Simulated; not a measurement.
## Run report: ScF3, phonon calculation

ScF3 (4 atoms in the cell), computed with DFT, PBEsol, all-electron LAPW, scalar-relativistic; harmonic phonons by finite displacements, no spin polarisation.

The structure derives from an entry of the Crystallography Open Database. It belongs to a series of runs on one base structure; here: volume scaled by 1.015.

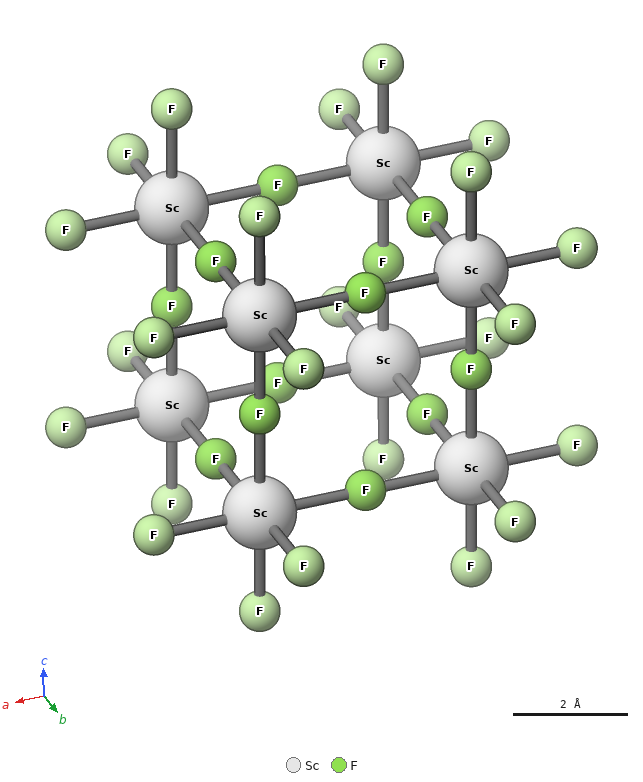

The structure (ball-and-stick view of the cell of the calculation, seen at an oblique angle; neighbours outside the cell are drawn fainter). An atom can appear more than once, as a periodic image. Near neighbours in the periodic cell (some may lie outside the picture): Sc has 6 F at 2.02 Å; F has 2 Sc at 2.02 Å.

### Input
```yaml
crystal:
  lattice:
    - [2.85639014939, 1.64913762166, 2.33383261793]
    - [-2.85639014939, 1.64913762166, 2.33383261793]
    - [0.0, -3.29827524332, 2.33383261793]
  atoms:
    - { symbol: Sc, position: [0.0, 0.0, 0.0] }
    - { symbol: F, position: [0.5, 0.0, 1.0] }
    - { symbol: F, position: [1.0, 0.5, 0.0] }
    - { symbol: F, position: [0.0, 1.0, 0.5] }
kpoints:
  mp_grid: { grid: [6, 6, 6] }
scf:
  occupations: { method: fixed }
hamiltonian:
  xc: pbesol
  pseudopotentials: { kind: all_electron, lapw: { basis_error: 0.001 } }
phonons:
  supercell: [1, 1, 1]
```

Launched with:
```bash
dft run input.yaml --threads 1 --pin off --max-ram 3072MiB --backend cpu --events-out ev --progress --plain --runs-dir out
```

### Output
```
LAPW: plane waves up to 10.257 Å⁻¹, error target 1.0e-3 eV per atom; small_component_spin mean_spin; F in spheres of 0.939 Å, 9 of its electrons in bands, Dirac shells []; Sc in spheres of 1.021 Å, 19 of its electrons in bands, Dirac shells [] (how accurate: hamiltonian.pseudopotentials.lapw.basis_error, Limitations)
Engine: dft, aarch64-unknown-linux-gnu
Pseudopotentials: kind: all_electron
Pseudopotential: Sc, LAPW, valence charge 19, lapw/all_electron/scalar/gaussian/Sc, Koelling and Harmon's equation, gaussian nucleus
Pseudopotential: F, LAPW, valence charge 9, lapw/all_electron/scalar/gaussian/F, Koelling and Harmon's equation, gaussian nucleus
Functional definition: PBEsol
  exchange = pbesol_x
  correlation = pbesol_c
davidson cushion auto → on  (no smearing: the cushion is to keep the highest requested band from converging to the state above it; pin scf.eigensolver.cushion to override)
Crystal: 4 atoms, lattice volume = 65.962 Å³
Basis set: ecut = 400.8499285099999 eV, 1213 PW (Γ), exchange–correlation at level 2
Bands: 28, of which v1, the nominal top of the filled ones, is band 23 counted from 1 (22 counted from 0)
Symmetry: 12 space group operations
k-points: 32 of 216
Non-local potential: Sc, projectors of the file, none
Non-local potential: F, projectors of the file, none
Initial density: superposition of atomic densities (chi_scale 0.1, normalization cell, long waves kept (reshape's long-wave potential 0.02 eV rms))
Initial wavefunctions: plane waves of lowest kinetic energy (no species holds an atomic orbital)
Functional: x = pbesol(κ = 0.804, μ = 0.12345679012345678), c = pbesol(β = 0.046)
iter 1 solved again at ethr=8.08e-3 eV; its pass at ethr=1.00e-1 eV (dr2=3.71e0 eV) is discarded
SCF iter   1: F=—  HF=-28913.619158 eV  |F-HF|=—  |Δ(HF+E_count)|=         —  Δρ=7.10e-2  dr2=3.71e0  ethr=8.08e-3  ⟨swp⟩=2.1  Hψ=5902  notcnv=0
preconditioner: auto → Resta (q_TF=auto, 2.569 Å⁻¹)  ε∞=2.6  [insulator: Δε(μ)=9.423 eV  Ē_g=19.545 eV  n_scr=18 (ndim 8)  ℏωp=25.0 eV  f_vac=0.261  ε∞_Penn≈2.6]
iter 2 solved again at ethr=2.27e-4 eV; its pass at ethr=8.07e-3 eV (dr2=1.05e-1 eV) is discarded
SCF iter   2: F=—  HF=-28911.429289 eV  |F-HF|=—  |Δ(HF+E_count)|=    2.19e0  Δρ=1.35e-2  dr2=1.05e-1  ethr=2.27e-4  ⟨swp⟩=2.0  Hψ=4976  notcnv=0
SCF iter   3: F=—  HF=-28911.212495 eV  |F-HF|=—  |Δ(HF+E_count)|=   2.17e-1  Δρ=1.71e-2  dr2=2.46e-1  ethr=2.27e-4  ⟨swp⟩=3.0  Hψ=3321  notcnv=0
SCF iter   4: F=—  HF=-28911.230744 eV  |F-HF|=—  |Δ(HF+E_count)|=   1.82e-2  Δρ=3.68e-3  dr2=1.41e-2  ethr=2.27e-4  ⟨swp⟩=3.1  Hψ=3055  notcnv=0  defer=1
SCF iter   5: F=—  HF=-28911.228221 eV  |F-HF|=—  |Δ(HF+E_count)|=   2.52e-3  Δρ=9.03e-4  dr2=9.02e-4  ethr=3.07e-5  ⟨swp⟩=3.0  Hψ=3041  notcnv=0
SCF iter   6: F=—  HF=-28911.229485 eV  |F-HF|=—  |Δ(HF+E_count)|=   1.26e-3  Δρ=4.93e-4  dr2=3.05e-4  ethr=1.96e-6  ⟨swp⟩=3.1  Hψ=3109  notcnv=0
SCF iter   7: F=—  HF=-28911.230097 eV  |F-HF|=—  |Δ(HF+E_count)|=   6.11e-4  Δρ=9.15e-5  dr2=1.16e-5  ethr=6.62e-7  ⟨swp⟩=3.2  Hψ=3042  notcnv=0
SCF iter   8: F=—  HF=-28911.230150 eV  |F-HF|=—  |Δ(HF+E_count)|=   5.32e-5  Δρ=2.65e-5  dr2=6.20e-7  ethr=2.52e-8  ⟨swp⟩=3.2  Hψ=3223  notcnv=0
SCF iter   9: F=—  HF=-28911.230152 eV  |F-HF|=—  |Δ(HF+E_count)|=   1.62e-6  Δρ=2.78e-6  dr2=7.17e-9  ethr=1.35e-9  ⟨swp⟩=3.1  Hψ=3169  notcnv=0
SCF iter  10: F=-28911.230152 eV  HF=-28911.230152 eV  |F-HF|=6.66e-10  |Δ(HF+E_count)|=   5.00e-8  Δρ=5.76e-7  dr2=3.61e-10  ethr=1.56e-11  ⟨swp⟩=3.2  Hψ=3224  notcnv=0
SCF 1 converged in 10 iterations: F = -28911.230152 eV  dr2 = 3.61e-10
Symmetry: 2 space group operations
k-points: 68 of 216 (time reversal used)
Initial density: handed on by an earlier stage of this run
Initial wavefunctions: plane waves of lowest kinetic energy (no species holds an atomic orbital; no wavefunctions were taken with the density)
iter 1 solved again at ethr=4.51e-7 eV; its pass at ethr=1.00e-1 eV (dr2=2.07e-4 eV) is discarded
SCF iter   1: F=—  HF=-28911.229786 eV  |F-HF|=—  |Δ(HF+E_count)|=         —  Δρ=3.61e-4  dr2=6.13e-5  ethr=4.51e-7  ⟨swp⟩=4.2  Hψ=14919  notcnv=0
preconditioner: auto → Resta (q_TF=auto, 2.569 Å⁻¹)  ε∞=3.1  [insulator: Δε(μ)=6.184 eV  Ē_g=17.476 eV  n_scr=18 (ndim 8)  ℏωp=25.0 eV  f_vac=0.359  ε∞_Penn≈3.1]
SCF iter   2: F=—  HF=-28911.229770 eV  |F-HF|=—  |Δ(HF+E_count)|=   1.65e-5  Δρ=1.80e-4  dr2=1.66e-5  ethr=1.33e-7  ⟨swp⟩=2.0  Hψ=6122  notcnv=0
iter 3 solved again at ethr=1.55e-9 eV; its pass at ethr=3.60e-8 eV (dr2=7.14e-7 eV) is discarded
SCF iter   3: F=—  HF=-28911.229771 eV  |F-HF|=—  |Δ(HF+E_count)|=   1.71e-6  Δρ=3.31e-5  dr2=7.10e-7  ethr=1.55e-9  ⟨swp⟩=2.0  Hψ=10795  notcnv=0
SCF iter   4: F=—  HF=-28911.229772 eV  |F-HF|=—  |Δ(HF+E_count)|=   9.44e-7  Δρ=1.01e-5  dr2=9.94e-8  ethr=1.54e-9  ⟨swp⟩=3.0  Hψ=6462  notcnv=0
SCF iter   5: F=—  HF=-28911.229772 eV  |F-HF|=—  |Δ(HF+E_count)|=   1.03e-7  Δρ=5.83e-6  dr2=3.39e-8  ethr=2.16e-10  ⟨swp⟩=3.0  Hψ=6929  notcnv=0
SCF iter   6: F=—  HF=-28911.229772 eV  |F-HF|=—  |Δ(HF+E_count)|=  2.18e-10  Δρ=2.12e-6  dr2=7.91e-9  ethr=7.37e-11  ⟨swp⟩=3.0  Hψ=6442  notcnv=0
SCF iter   7: F=-28911.229772 eV  HF=-28911.229772 eV  |F-HF|=9.06e-10  |Δ(HF+E_count)|=   1.23e-8  Δρ=5.57e-7  dr2=4.50e-10  ethr=1.72e-11  ⟨swp⟩=3.0  Hψ=6724  notcnv=0
SCF 2 converged in 7 iterations: F = -28911.229772 eV  dr2 = 4.50e-10
iter 1 solved again at ethr=6.70e-7 eV; its pass at ethr=1.00e-1 eV (dr2=3.08e-4 eV) is discarded
SCF iter   1: F=—  HF=-28911.229856 eV  |F-HF|=—  |Δ(HF+E_count)|=         —  Δρ=4.27e-4  dr2=1.62e-4  ethr=6.70e-7  ⟨swp⟩=4.1  Hψ=14849  notcnv=0
SCF iter   2: F=—  HF=-28911.229801 eV  |F-HF|=—  |Δ(HF+E_count)|=   5.55e-5  Δρ=2.28e-4  dr2=4.82e-5  ethr=3.51e-7  ⟨swp⟩=2.2  Hψ=6138  notcnv=0
iter 3 solved again at ethr=2.57e-9 eV; its pass at ethr=1.05e-7 eV (dr2=1.18e-6 eV) is discarded
SCF iter   3: F=—  HF=-28911.229789 eV  |F-HF|=—  |Δ(HF+E_count)|=   1.13e-5  Δρ=3.76e-5  dr2=1.18e-6  ethr=2.57e-9  ⟨swp⟩=2.0  Hψ=10722  notcnv=0
SCF iter   4: F=—  HF=-28911.229790 eV  |F-HF|=—  |Δ(HF+E_count)|=   4.06e-7  Δρ=6.92e-6  dr2=4.29e-8  ethr=2.56e-9  ⟨swp⟩=2.6  Hψ=6188  notcnv=0
SCF iter   5: F=—  HF=-28911.229790 eV  |F-HF|=—  |Δ(HF+E_count)|=   2.65e-8  Δρ=4.52e-6  dr2=1.54e-8  ethr=9.33e-11  ⟨swp⟩=3.0  Hψ=7072  notcnv=0
SCF iter   6: F=—  HF=-28911.229790 eV  |F-HF|=—  |Δ(HF+E_count)|=   1.47e-9  Δρ=1.86e-6  dr2=2.85e-9  ethr=3.35e-11  ⟨swp⟩=3.0  Hψ=6638  notcnv=0
SCF iter   7: F=-28911.229790 eV  HF=-28911.229790 eV  |F-HF|=7.97e-10  |Δ(HF+E_count)|=   3.79e-9  Δρ=6.01e-7  dr2=4.24e-10  ethr=1.36e-11 (applied; sched 6.19e-12)  ⟨swp⟩=3.0  Hψ=6242  notcnv=0
SCF 3 converged in 7 iterations: F = -28911.229790 eV  dr2 = 4.24e-10
Symmetry: 1 space group operations
k-points: 112 of 216 (time reversal used)
iter 1 solved again at ethr=4.61e-7 eV; its pass at ethr=1.00e-1 eV (dr2=2.12e-4 eV) is discarded
SCF iter   1: F=—  HF=-28911.230009 eV  |F-HF|=—  |Δ(HF+E_count)|=         —  Δρ=2.70e-4  dr2=5.78e-5  ethr=4.61e-7  ⟨swp⟩=4.1  Hψ=24565  notcnv=0
SCF iter   2: F=—  HF=-28911.230001 eV  |F-HF|=—  |Δ(HF+E_count)|=   7.62e-6  Δρ=1.52e-4  dr2=1.92e-5  ethr=1.26e-7  ⟨swp⟩=2.0  Hψ=10081  notcnv=0
iter 3 solved again at ethr=1.27e-9 eV; its pass at ethr=4.17e-8 eV (dr2=5.83e-7 eV) is discarded
SCF iter   3: F=—  HF=-28911.230000 eV  |F-HF|=—  |Δ(HF+E_count)|=   1.78e-6  Δρ=2.48e-5  dr2=5.82e-7  ethr=1.27e-9  ⟨swp⟩=2.0  Hψ=17522  notcnv=0
SCF iter   4: F=—  HF=-28911.230000 eV  |F-HF|=—  |Δ(HF+E_count)|=   3.23e-7  Δρ=7.21e-6  dr2=4.77e-8  ethr=1.26e-9  ⟨swp⟩=3.0  Hψ=10379  notcnv=0
SCF iter   5: F=—  HF=-28911.230000 eV  |F-HF|=—  |Δ(HF+E_count)|=   6.78e-9  Δρ=4.39e-6  dr2=1.62e-8  ethr=1.04e-10  ⟨swp⟩=3.0  Hψ=11592  notcnv=0
SCF iter   6: F=—  HF=-28911.230000 eV  |F-HF|=—  |Δ(HF+E_count)|=   5.93e-9  Δρ=1.77e-6  dr2=3.11e-9  ethr=3.52e-11  ⟨swp⟩=3.0  Hψ=10657  notcnv=0
SCF iter   7: F=-28911.230000 eV  HF=-28911.230000 eV  |F-HF|=7.06e-10  |Δ(HF+E_count)|=   5.78e-9  Δρ=4.82e-7  dr2=2.74e-10  ethr=1.38e-11 (applied; sched 6.76e-12)  ⟨swp⟩=3.0  Hψ=10423  notcnv=0
SCF 4 converged in 7 iterations: F = -28911.230000 eV  dr2 = 2.74e-10
SCF converged after 10 iterations
Free energy (F): -28911.230152 eV
Harris-Foulkes:  -28911.230152 eV  (|F-HF|=6.66e-10)
Internal energy: -28911.230152 eV  (E = F + TS)
E sigma→0 (E₀):  -28911.230152 eV
Fermi energy:    -0.325020 eV
--- Per-component energies (eV) ---
  E_band       = -7494.434169
  E_kinetic    = 29077.494377
  E_xc         = -1863.822950
  E_electrostatic = -56124.901579  (all electrons and nuclei)
  E_smearing   = -0.000000  (= −TS)
  E_closure    = 0.000000  (closes the sum)
  E_atoms      = -28884.555758  (free atoms, spherical and without spin; not in F)
  Σ components = -28911.230152   (vs F -28911.230152, Δ=0.00e0)
  Basis errors (estimates in eV, not in F): energy 4.8e-4 per atom: plane waves 4.4e-4 (2.7e-4 summed), levels above the bands 0.0e0, relativity 1.5e-7, radial functions 3.1e-5, core shells 3.4e-14; eigenvalues (radial functions only) 2.4e-6; not estimated: angular momenta, meshes, grids; target (lapw.basis_error) 1.0e-3; muffin-tin radii F 0.939 Å, Sc 1.021 Å
--- Forces (eV/Å), atoms counted from 1 ---
  atom   1  Sc     0.00000000    -0.00000000     0.00000000
  atom   2  F      0.00000000     0.00000000    -0.00000000
  atom   3  F      0.00000000     0.00000000     0.00000000
  atom   4  F      0.00000000    -0.00000000     0.00000000
  max |Σ_I F_I| component: 7.36e-30 eV/Å
--- Band table (eV; the first three rows and the last of 32) ---
  k-point 0: bands = ["-649.4574", "-649.4574", "-649.4574", "-465.1207", "-379.3372", "-379.3372", "-379.3372", "-46.1623", "-24.9152", "-24.9152", "-24.9151", "-20.2225", "-19.9619", "-19.9619", "-2.0497", "-2.0485", "-2.0485", "-0.8881", "-0.8881", "-0.8861", "-0.8515", "-0.8499", "-0.8499", "5.8588", "5.8588", "5.8589", "7.4604", "7.4604"]
  k-point 1: bands = ["-649.4574", "-649.4574", "-649.4574", "-465.1207", "-379.3372", "-379.3372", "-379.3372", "-46.1612", "-25.0231", "-24.9142", "-24.9142", "-20.1687", "-19.9606", "-19.8058", "-2.3281", "-2.0176", "-2.0168", "-1.1136", "-1.0028", "-1.0027", "-0.9165", "-0.8623", "-0.8600", "5.8681", "6.0749", "6.0750", "7.4671", "7.7690"]
  k-point 2: bands = ["-649.4574", "-649.4574", "-649.4574", "-465.1207", "-379.3372", "-379.3372", "-379.3372", "-46.1591", "-25.2197", "-24.9123", "-24.9122", "-20.1367", "-19.9582", "-19.4288", "-2.9973", "-1.9266", "-1.9258", "-1.4188", "-1.2721", "-1.2721", "-0.9738", "-0.8593", "-0.8570", "5.8866", "6.5046", "6.5047", "7.4801", "8.3577"]
  k-point 31: bands = ["-649.4574", "-649.4574", "-649.4574", "-465.1207", "-379.3372", "-379.3372", "-379.3372", "-46.1493", "-25.3005", "-25.3000", "-25.3000", "-19.2251", "-19.2251", "-19.2251", "-3.4102", "-3.2842", "-3.2842", "-2.5083", "-2.5070", "-2.5070", "-0.3251", "-0.3250", "-0.3250", "7.4077", "7.4077", "7.4087", "10.2245", "10.2245"]
--- Phonons: 3 displaced members + reference (amplitude 0.01 Å, Σ member SCF iterations 21) ---
  symmetry images taken by strict's conditions (phonons.symmetry_images: auto; settled by no image being taken that strict refuses)
  ASR residual: 2.815e-3 → 0.000e0 eV/Å²; symmetrization residual: 1.503e-3 eV/Å²
  largest component of a force at the reference: 6.3e-30 eV/Å
  ASR residual per site (eV/Å²): 2.81e-3 1.53e-3 1.53e-3 1.53e-3
  Γ frequencies (cm⁻¹): 0.00 0.00 0.00 134.58 134.95 134.95 196.31 196.31 196.38 423.78 423.78 424.01
  density of states and harmonic sums: on the 15×15×15 q-mesh, interpolated from the force constants of a 1×1×1 supercell (no non-analytic term)
  largest difference from the sums on the solved wave vectors: F 4.61e-1 eV, S 7.19e-4 and C_V 2.58e-4 eV/K
  zero-point energy: 0.160480 eV/cell   skipped modes (ω ≤ 0): 3   left out of the sums: 7.41e-5 of the cell's modes: C_V's classical limit lies that fraction below 3 k_B per atom; for a crystal, a wire or a layer, F and S can be off by more, and a phonons.interpolated_qmesh denser along its periods is the remedy for the sampling
```

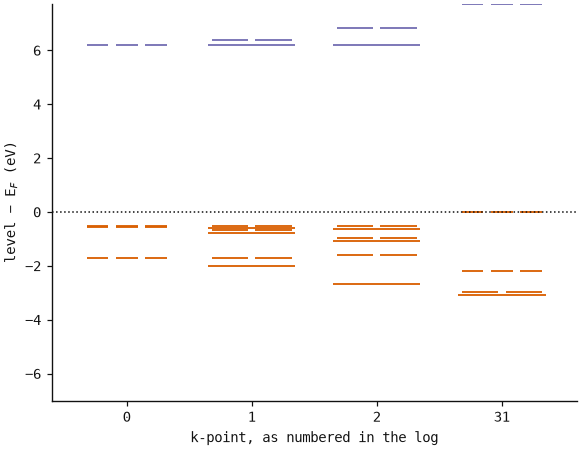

Kohn–Sham levels near the Fermi level (dotted) at the few k-points that the log prints; levels within 0.02 eV of each other stand side by side. Among these points the highest filled and lowest empty levels are 6.18 eV apart, which is the gap on the mesh.

### Key numbers

- outcome: converged
- space group (tolerance 0.01 Å): Pm-3m (221)
- electrons in bands (core shells apart): 46
- free energy: −28911.2302 eV
- Fermi energy: −0.325 eV
- gap on the k-point mesh: 6.18 eV
- largest force (length of the vector): under 0.001 eV/Å
- hardware: 1 thread of Arm Neoverse V1, 24 GiB of memory available, shared host
- wall time: 6 min
- peak memory: 0.73 GiB
